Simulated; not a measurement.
# CeN (Fm-3m): a soft mode frozen in, part 2 of 3

Wanted: the energy along a soft mode of CeN (Fm-3m) and the structure at the end.

DFT PBEsol+U, scalar-relativistic, plane waves, PAW.

So far, highest frequency on the path or at a solved wavevector (cm⁻¹): step 2 (the dispersion) 486. Also lowest frequency on the path (cm⁻¹): step 2 -145.

The database entry behind the starting cell differs from later determinations by our own check (0.1 to 0.3 % short, probably kX units), so it need not match the best structure at ambient conditions.

In doubt: a part-filled 4f shell, where there is one, can sit in one of many states (steps 4, 6, 7), so energies may not be the lowest and differences between runs may mislead; derivatives with an open 4f shell can jump between states (steps 4, 6, 7), which bears on forces and vibrations.

### 4. The mode frozen in, largest atomic shift 0.08 Å

The atoms are moved along the unstable eigenvector, the largest shift by 0.08 Å, with the cell fixed.

File input.yaml:

```yaml
crystal:
  lattice:
    - [0.0, 2.5914317827, 2.5914317827]
    - [2.5914317827, 0.0, 2.5914317827]
    - [2.5914317827, 2.5914317827, 0.0]
  atoms:
    - { symbol: Ce, position: [-0.0015430415, 0.0015430415, -0.0015430415], spin: 1.02 }
    - { symbol: "N", position: [0.5154354825, 0.4845645175, 0.5154354825] }
kpoints:
  mp_grid: { grid: [16, 16, 16] }
hamiltonian:
  xc: pbesol
  hubbard: { sites: [{ species: Ce, l: f, u_eff: 5.0 }] }
scf:
  occupations: { method: gaussian, width: 0.15 }
output:
  forces: true
  stress: true
  eigenvalues: true
  populations: true
magnetization:
  spin_polarized: true
```

The run is started by

```sh
$ dft run input.yaml --threads 4 --pin off --max-ram 14336MiB --backend cpu --events-out ev --progress --plain --runs-dir out
```

Numbers of over 12 decimals in the logs are rounded to 6 here.

The log of the run:

```text
[...]
Crystal: 2 atoms, lattice volume = 34.806 Å³
Basis set: ecut = 420 eV, 701 PW (Γ), exchange–correlation on 50×50×50 points (8 copies of the dense FFT grid, shifted against one another)
Bands: 22, of which v1, the nominal top of the filled ones, is band 9 counted from 1 (8 counted from 0)
Symmetry: 8 space group operations
[...]
k-point 348 ↓: bands = [... 5 lower, 12.7600, 12.7953, 12.7953, 12.8289, 17.7856, 17.8664, 17.9895, 17.9895, ... 9 higher]
Occupation matrices written to <dir>
--- Löwdin populations: 2 sites ---
  site symbol       q [e]    m [muB]
     0     Ce     11.3470     1.0384
     1      N      5.6210    -0.0388
  spilling = 0.001885 (of n_electrons = 17.000000)
[key lines of the parts left out:]
SCF converged after 15 iterations (7 of them in the search for the orbital order of the open f shells)
Magnetization: 1.0015 μB (9.0007 up, 7.9993 down)
Free energy (F): -6865.085823 eV
Fermi energy:    12.908507 eV
P = ⅓ Tr σ = 0.1698 GPa (1.698 kbar)
```

It took 58 s on 4 threads of Arm Neoverse V1, shared host; peak memory 1 GiB.

Numbers from this step:

- magnetization: 1.001 μB
- absolute magnetization: 1.080 μB
- site moments: 0.9197, -0.03362 μB
- pressure: 0.1698 GPa
- energy from the undistorted cell: -0.987 meV/atom

The energy, extrapolated to zero smearing, is -0.99 meV/atom against the undistorted cell.

The run ends at a pressure of 0.17 GPa, with forces up to 0.0017 eV/Å.

### 5. Energy along the mode, all amplitudes (two of the runs are shown above)

An imaginary frequency means negative curvature, so the energy should fall and then rise again as anharmonic terms take over.

This step gave:

```
depth at the lowest point sampled  : 0.987 meV/atom
largest atomic shift at that point : 0.08 Å
```

Table of energy from the parent by largest atomic shift:

```
largest atomic shift (Å)  energy from the parent (meV/atom)
                  0.0000                                  0
                  0.0400                             -0.468
                  0.0800                             -0.987
                  0.1400                               1.08
                  0.2200                               15.0
```

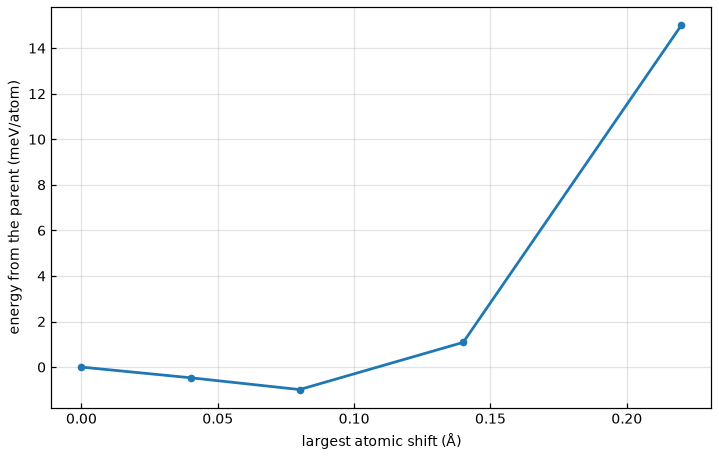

Energy from the parent, plotted against largest atomic shift.

Displacement at unit largest shift by atom:

```
atom  x (Å)  y (Å)  z (Å)  size
 Ce1   0.00  -0.10   0.00  0.10
  N2   0.00   1.00   0.00  1.00
```

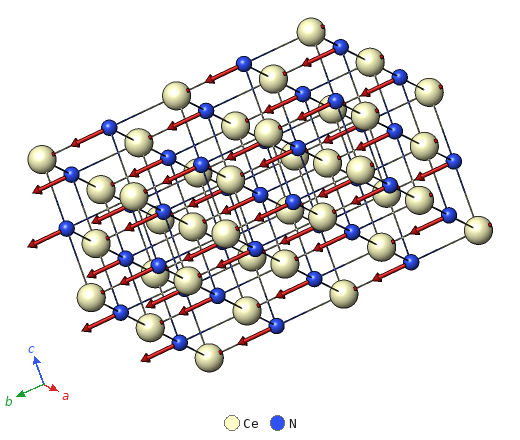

Displacement at unit largest shift as arrows, the longest 1 Å. 2×2×1 conventional cells are drawn. Some periodic images of atoms are drawn too.

The lowest of the steps tried is at 0.08 Å, 0.987 meV/atom below the parent; the bottom of the well need not coincide with a step.

### 6. Relaxing from the distorted cell

Starting from the lowest point found, all atoms and the cell are let go, so that strain and other modes of the same symmetry can join in.

Changes to input.yaml since step 4:

```diff
@@ -22 +22,6 @@
   spin_polarized: true
+relax:
+  adjacent_minimum: "off"
+  f_tol: 0.002
+  max_steps: 120
+  cell: { stress_tol: 0.03 }
```

The log of the run:

```text
Warning: this run starts from the given moments with a Hubbard term on the open 4f shell of Ce (site 0, from 0). Moments do not say which orbitals of that shell are filled, and this run does not search for that, so it can stay in a state far above the lowest one. Run a single point of this input first, which does where it tells open_shell_order_search, and continue from it (checkpoint.read)
[...]
Crystal: 2 atoms, lattice volume = 34.806 Å³
Basis set: ecut = 420 eV, 701 PW (Γ), exchange–correlation on 50×50×50 points (8 copies of the dense FFT grid, shifted against one another)
Bands: 14, of which v1, the nominal top of the filled ones, is band 9 counted from 1 (8 counted from 0)
Symmetry: 8 space group operations
[...]
k-points: 349 of 4096 (time reversal used)
[...]
Starting moments: Σ|m| = 1.02 μB on 1 of 2 sites
[...]
SCF iter   1: F=—  HF=-6868.802046 eV  |F-HF|=—  |Δ(HF+E_count)|=         —  Δρ=1.21e-1 (↑1.21e-1 ↓1.14e-1)  dr2=1.23e1  dr2_m=2.03e-1  M=0.149 μB ∫|m|=0.204 μB  β_m=0.30  ethr=3.10e-3  ⟨swp⟩=4.6  Hψ=46802  notcnv=0
[...]
SCF iter  13: F=—  HF=-6865.449870 eV  |F-HF|=—  |Δ(HF+E_count)|=   1.13e-1  Δρ=3.94e-2 (↑3.94e-2 ↓2.48e-2)  dr2=1.23e0  dr2_m=4.72e-2  M=1.002 μB ∫|m|=1.112 μB  β_m=0.30  ethr=2.71e-5  ⟨swp⟩=2.3  Hψ=16932  notcnv=0  defer=622
[...]
spin-set hold released at iteration 13 (site moments contracting): the magnetisation degrees of freedom join the quasi-Newton model from the next iteration; the mixer history was flushed
SCF iter  14: F=—  HF=-6865.098312 eV  |F-HF|=—  |Δ(HF+E_count)|=   3.52e-1  Δρ=1.70e-2 (↑1.70e-2 ↓1.45e-2)  dr2=2.32e-1  dr2_m=1.06e-2  M=0.999 μB ∫|m|=1.086 μB  β_m=0.36  ethr=2.71e-5  ⟨swp⟩=5.5  Hψ=40216  notcnv=0  defer=688
[...]
SCF iter  21: F=-6865.085823 eV  HF=-6865.085823 eV  |F-HF|=1.14e-8  |Δ(HF+E_count)|=   1.16e-7  Δρ=1.52e-5 (↑1.52e-5 ↓1.09e-5)  dr2=5.49e-8  dr2_m=4.45e-8  M=1.001 μB ∫|m|=1.097 μB  ethr=5.88e-10  ⟨swp⟩=13.0  Hψ=73500  notcnv=0
SCF 1, on 14 bands, converged in 21 iterations: F = -6865.085823 eV; the run's SCF on all bands comes behind
[...]
Bands: 19, of which v1, the nominal top of the filled ones, is band 9 counted from 1 (8 counted from 0)
[...]
SCF iter   4: F=-6865.085823 eV  HF=-6865.085823 eV  |F-HF|=2.92e-8  |Δ(HF+E_count)|=   1.27e-8  Δρ=6.73e-6 (↑6.73e-6 ↓1.98e-6)  dr2=3.42e-8  dr2_m=1.85e-9  M=1.001 μB ∫|m|=1.097 μB  ethr=5.23e-11  ⟨swp⟩=2.0  Hψ=37312  notcnv=0
SCF 2 converged in 4 iterations: F = -6865.085823 eV  dr2 = 3.42e-8
relax step   1: F+E_penalty+E_count = -6865.08582342 eV  Δ(F+E_penalty+E_count) = +0.000e0 eV  max|allowed force component| = 1.762e-3 eV/Å  Δτ_max = 0.0000 Å  P = +0.170 GPa  Ω = 34.806 Å³  (25 SCF iters, dr2 threshold 1.00e-7 eV, accepted)
Crystal: 2 atoms, lattice volume = 34.950 Å³
Basis set: ecut = 420 eV, 685 PW (Γ), exchange–correlation on 50×50×50 points (8 copies of the dense FFT grid, shifted against one another)
[...]
SCF iter   1: F=—  HF=-6865.086397 eV  |F-HF|=—  |Δ(HF+E_count)|=         —  Δρ=1.11e-3 (↑1.11e-3 ↓1.09e-3)  dr2=5.39e-4  dr2_m=2.10e-4  M=1.001 μB ∫|m|=1.098 μB  β_m=0.30  ethr=2.53e-6  ⟨swp⟩=2.2  Hψ=82515  notcnv=0
[...]
spin=Collinear: Kerker preconditioning applied to the charge; magnetization (m = ρ↑ − ρ↓) channel mixes plain (no charge-response kernel on spin).
SCF iter   2: F=—  HF=-6865.086369 eV  |F-HF|=—  |Δ(HF+E_count)|=   2.77e-5  Δρ=7.88e-4 (↑7.88e-4 ↓7.84e-4)  dr2=2.82e-4  dr2_m=1.10e-4  M=1.001 μB ∫|m|=1.098 μB  β_m=0.65  ethr=2.53e-6  ⟨swp⟩=1.0  Hψ=13262  notcnv=0
[...]
SCF iter   5: F=-6865.086325 eV  HF=-6865.086325 eV  |F-HF|=8.24e-8  |Δ(HF+E_count)|=   3.70e-7  Δρ=1.17e-5 (↑1.17e-5 ↓1.08e-5)  dr2=1.60e-7  dr2_m=1.85e-9  M=1.001 μB ∫|m|=1.097 μB  ethr=1.18e-9  ⟨swp⟩=4.7  Hψ=61289  notcnv=0
SCF 3 converged in 5 iterations: F = -6865.086325 eV  dr2 = 1.60e-7
relax step   2: F+E_penalty+E_count = -6865.08632480 eV  Δ(F+E_penalty+E_count) = -5.014e-4 eV  max|allowed force component| = 3.664e-2 eV/Å  Δτ_max = 0.0039 Å  P = -0.379 GPa  Ω = 34.950 Å³  energy of the carried Pulay correction = -2.561e-4 eV  (5 SCF iters, dr2 threshold 2.00e-7 eV, accepted)
Crystal: 2 atoms, lattice volume = 34.834 Å³
[...]
SCF iter   5: F=-6865.086765 eV  HF=-6865.086765 eV  |F-HF|=6.60e-9  |Δ(HF+E_count)|=   1.65e-8  Δρ=3.58e-6 (↑3.58e-6 ↓2.55e-6)  dr2=1.29e-8  dr2_m=3.73e-10  M=1.001 μB ∫|m|=1.097 μB  ethr=1.18e-9  ⟨swp⟩=5.3  Hψ=54924  notcnv=0
SCF 4 converged in 5 iterations: F = -6865.086765 eV  dr2 = 1.29e-8
relax step   3: F+E_penalty+E_count = -6865.08676524 eV  Δ(F+E_penalty+E_count) = -4.404e-4 eV  max|allowed force component| = 2.758e-2 eV/Å  Δτ_max = 0.0019 Å  P = +0.089 GPa  Ω = 34.834 Å³  energy of the carried Pulay correction = -6.007e-5 eV  (5 SCF iters, dr2 threshold 2.00e-7 eV, accepted)
[...]
relax step   4: F+E_penalty+E_count = -6865.08698343 eV  Δ(F+E_penalty+E_count) = -2.182e-4 eV  max|allowed force component| = 4.325e-3 eV/Å  Δτ_max = 0.0148 Å  P = -0.075 GPa  Ω = 34.911 Å³  energy of the carried Pulay correction = -1.938e-4 eV  (7 SCF iters, dr2 threshold 6.30e-8 eV, accepted)
[...]
relax step   5: F+E_penalty+E_count = -6865.08702923 eV  Δ(F+E_penalty+E_count) = -4.580e-5 eV  max|allowed force component| = 2.060e-4 eV/Å  Δτ_max = 0.0008 Å  P = +0.001 GPa  Ω = 34.890 Å³  energy of the carried Pulay correction = -1.581e-4 eV  (5 SCF iters, dr2 threshold 2.75e-8 eV, accepted)
[...]
SCF iter   6: F=-6865.087288 eV  HF=-6865.087288 eV  |F-HF|=1.82e-12  |Δ(HF+E_count)|=  9.09e-13  Δρ=1.85e-8 (↑1.76e-8 ↓1.85e-8)  dr2=4.86e-13  dr2_m=1.66e-15  M=1.001 μB ∫|m|=1.096 μB  ethr=1.00e-12  ⟨swp⟩=5.1  Hψ=39288  notcnv=0
SCF 7 converged in 6 iterations: F = -6865.087288 eV  dr2 = 4.86e-13
relax step   6: F+E_penalty+E_count = -6865.08728758 eV  Δ(F+E_penalty+E_count) = -2.583e-4 eV  max|allowed force component| = 1.872e-4 eV/Å  Δτ_max = 0.0000 Å  P = +0.012 GPa  Ω = 34.890 Å³  stress off target by 2.90e-2 GPa  SCF on the basis re-selected at this cell (its energy is not comparable with the rows above)  (6 SCF iters)
basis re-selected at this cell: Δ(F+E_penalty+E_count) = -2.583e-4 eV, ΔP = +0.011 GPa vs the last step (what re-selecting the basis moved, of the pressure what is left beyond the Pulay correction that the steps carried, after the strain that the cell walked since its last selection, with what the two solves' SCF thresholds leave and, on support functions, any second-order correction that the steps lacked; it is no m [...]
SCF converged after 6 iterations
Magnetization: 1.0013 μB (9.0006 up, 7.9994 down)
Absolute magnetization: 1.0793 μB (∫|ρ↑−ρ↓|, with the PAW one-centre terms)
[...]
Per-site moments (μB) at R_I (Å): [(0.919312, 1.026695), (-0.033075, 1.026695)]
Free energy (F): -6865.087288 eV
[...]
Internal energy: -6865.086753 eV  (E = F + TS)
E sigma→0 (E₀):  -6865.087020 eV
Entropy (-TS):   -0.000535 eV (-0.267 meV/atom)
Fermi energy:    12.875080 eV
[...]
--- Forces (eV/Å), atoms counted from 1 ---
  atom   1  Ce    -0.00000000    -0.00018725     0.00000000
  atom   2  N      0.00000000     0.00018717     0.00000000
  max |Σ_I F_I| component: 7.66e-8 eV/Å
--- Stress (GPa, compression-positive) ---
        0.002767      -0.000000      -0.000000
       -0.000000       0.028978      -0.000000
       -0.000000      -0.000000       0.002767
  P = ⅓ Tr σ = 0.0115 GPa (0.115 kbar)
--- Band table (eV; the first three rows and the last of 698) ---
  k-point 0 ↑: bands = [... 5 lower, 11.8156, 12.4124, 12.4574, 12.4574, 15.3371, 15.5579, 15.5579, 16.4800, ... 6 higher]
  k-point 1 ↑: bands = [... 5 lower, 11.8148, 12.1899, 12.3534, 12.4094, 15.3840, 15.5991, 15.6211, 16.6804, ... 6 higher]
  k-point 2 ↑: bands = [... 5 lower, 11.6562, 11.9179, 12.0803, 12.1544, 15.5011, 15.7626, 15.8128, 17.1532, ... 6 higher]
  k-point 348 ↓: bands = [... 5 lower, 12.7192, 12.7515, 12.7716, 12.7716, 17.7577, 17.8425, 17.9472, 17.9472, ... 6 higher]
Occupation matrices written to <dir>
--- Relaxed structure (5 steps of the walk, 5 accepted, 1 SCFs on fresh bases) ---
  F+E_penalty+E_count = -6865.08728758 eV   max|allowed force component| = 1.872e-4 eV/Å   (the final SCF, on the basis selected at the relaxed cell)
  cell:  # Å, volume = 34.8896 Å³
    - [0, 2.617834, 2.581438]
    - [2.581438, 0, 2.581438]
    - [2.581438, 2.617834, 0.0]
  atoms:
    - { symbol: Ce, position: [-0.0053614, 0.0053614, -0.0053614] }
    - { symbol: N, position: [0.519254, 0.480746, 0.519254] }
--- Löwdin populations: 2 sites ---
  site symbol       q [e]    m [muB]
     0     Ce     11.3475     1.0376
     1      N      5.6203    -0.0381
  spilling = 0.001892 (of n_electrons = 17.000000)
```

The job ended after 1.7 min (4 threads; peak memory 0.88 GiB).

The steps of the relaxation:

| step | energy less that of the first step (eV) | largest force component (eV/Å) | pressure (GPa) | volume (Å³) |
| --- | --- | --- | --- | --- |
| 1 | 0.0000 | 0.0018 | 0.17 | 34.81 |
| 2 | -0.0005 | 0.0366 | -0.38 | 34.95 |
| 3 | -0.0009 | 0.0276 | 0.09 | 34.83 |
| 4 | -0.0012 | 0.0043 | -0.07 | 34.91 |
| 5 | -0.0012 | 0.0002 | 0.00 | 34.89 |
| 6* | -0.0015 | 0.0002 | 0.01 | 34.89 |

Relaxation steps marked * repeat the geometry before them on a plane-wave basis chosen anew for their cell, so energy and pressure can jump there.

Forces are held to the 8 operations that the run works with; a distortion that breaks them can't arise in this run.

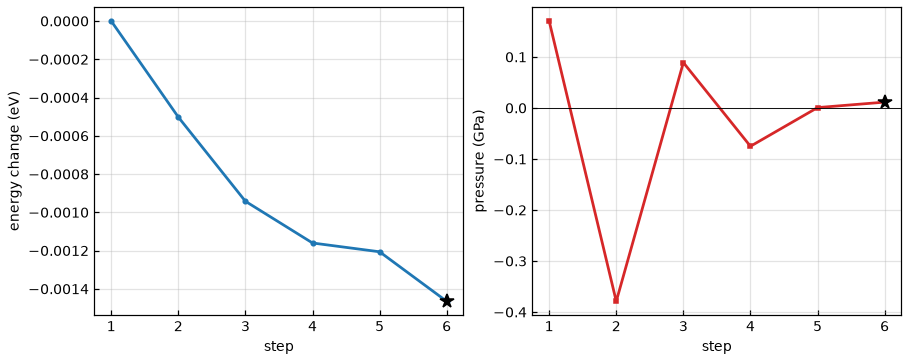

Energy and pressure along the relaxation. Stars mark steps on a basis chosen anew.

| conventional cell, symmetrised | before | after | change |
| --- | --- | --- | --- |
| a (Å) | 3.665 | 3.651 | -0.4 % |
| b (Å) | 3.665 | 3.651 | -0.4 % |
| c (Å) | 5.183 | 5.236 | +1.0 % |
| volume (Å³/atom) | 17.40 | 17.44 | +0.2 % |

The atoms that moved most (Å, as changes of fractional coordinates times the final cell):

```csv
atom,dx,dy,dz,length
Ce1,0.000,-0.020,0.000,0.020
N2,0.000,0.020,0.000,0.020
```

The relaxed structure:

```
Ce N
1.0
     0.00000    2.61783    2.58144
     2.58144    0.00000    2.58144
     2.58144    2.61783    0.00000
Ce N
1 1
Cartesian
  0.0000 -0.0281 0.0000
  2.5814 2.7186 2.5814
```

Numbers from this step:

```
absolute magnetization : 1.079 μB
site moments           : 0.9193, -0.03307 μB
pressure               : 0.01150 GPa
volume per atom        : 17.44 Å³
```

The distorted start has space group I4mm; the relaxation ends in I4mm.

### 7. The new phase in its own primitive cell

The relaxed structure is symmetrised, reduced to its primitive cell and relaxed tightly, as its phonons need.

input.yaml, the sections that differ from step 6:

```yaml
crystal:
  lattice:
    - [-1.8253524066, 1.8253524066, 2.617834093]
    - [1.8253524066, -1.8253524066, 2.617834093]
    - [1.8253524066, 1.8253524066, -2.617834093]
  atoms:
    - { symbol: Ce, position: [0.9946386046, 0.9946386046, 0.0], spin: 1.01 }
    - { symbol: "N", position: [0.5192538364, 0.5192538364, 0.0] }
relax:
  adjacent_minimum: "off"
  f_tol: 0.001
  max_steps: 60
  cell: { stress_tol: 0.01 }
# kpoints, hamiltonian, scf, output, magnetization: as in step 6
```

The log of the run:

```text
[...]
Crystal: 2 atoms, lattice volume = 34.890 Å³
Basis set: ecut = 420 eV, 685 PW (Γ), exchange–correlation on 50×50×50 points (8 copies of the dense FFT grid, shifted against one another)
Bands: 14, of which v1, the nominal top of the filled ones, is band 9 counted from 1 (8 counted from 0)
Symmetry: 8 space group operations
[...]
cell:  # Å, volume = 34.8941 Å³
    - [-1.825311, 1.825311, 2.618293]
    - [1.825311, -1.825311, 2.618293]
    - [1.825311, 1.825311, -2.618293]
  atoms:
    - { symbol: Ce, position: [0.994610, 0.994610, 0] }
    - { symbol: N, position: [0.519283, 0.519283, 0] }
--- Löwdin populations: 2 sites ---
  site symbol       q [e]    m [muB]
     0     Ce     11.3474     1.0376
     1      N      5.6204    -0.0381
  spilling = 0.001892 (of n_electrons = 17.000000)
[key lines of the parts left out:]
SCF converged after 5 iterations
Magnetization: 1.0013 μB (9.0006 up, 7.9994 down)
Free energy (F): -6865.087286 eV
Fermi energy:    12.873105 eV
P = ⅓ Tr σ = -0.0042 GPa (-0.042 kbar)
```

The job ended after 75 s (4 threads; peak memory 0.88 GiB; 4.9 min of CPU time).

Little changed from the start: no atom moved by 0.005 Å and no cell edge by 0.1 %.

This step gave:

| Quantity | Value |
| --- | --- |
| site moments | 0.9194, -0.03308 μB |
| pressure | -0.004155 GPa |
| volume per atom | 17.45 Å³ |

The largest force component left is 0.71 meV/Å and the pressure is -0.004 GPa, within the tolerances set. The cell now holds 17.45 Å³/atom.

[end of part 2 of 3]

[Logs are printed without paths, hosts, clocks, repeated set-up lines and the standing remarks that a program may print on its own settings, such as how far it seeks lower states.]

[Hosts, paths, dates, database ids (printed as entryN), source tags and the programs' standing remarks are cut or masked in the printed files.]
